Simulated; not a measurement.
# Unstable phonons of TlCl

TlCl (space group Pm3̄m, No. 221), a = 3.917 Å. The plot shows phonons computed with PBE+D3(BJ) by linear response on a 4 × 4 × 4 mesh of wavevectors (a plane-wave cutoff of 420 eV and 8 × 8 × 8 k-points), at the computed lattice constants.

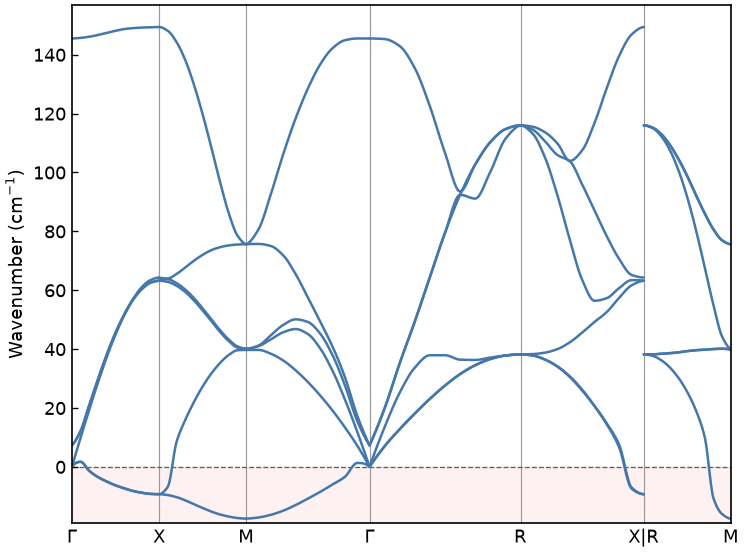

What lies below zero in the plot are imaginary frequencies. Two branches dip below zero; the softest mode has 17.6i cm⁻¹, at M. A static lattice of this kind isn't a minimum of the energy with PBE+D3(BJ): displacing the atoms along the softest mode lowers it. In it Tl has 100 % of the kinetic energy. Interpolated over the whole Brillouin zone, roughly 7 % of the modes are imaginary. So small an imaginary frequency can change sign with the volume or the settings. Whether the structure survives at higher temperature isn't settled by this: that takes anharmonic calculations.

The lowest polar modes of TlCl at the zone centre depend strongly on volume, functional and k-points, so their values here are no measure of the real ones.

The run (DFPT phonons, PBE+D3(BJ), TlCl, 2 atoms, k-mesh 8×8×8, cutoff 420 eV, q-mesh 4×4×4) took 73 s on 4 threads of Intel Xeon Platinum 8488C (Sapphire Rapids), shared host.
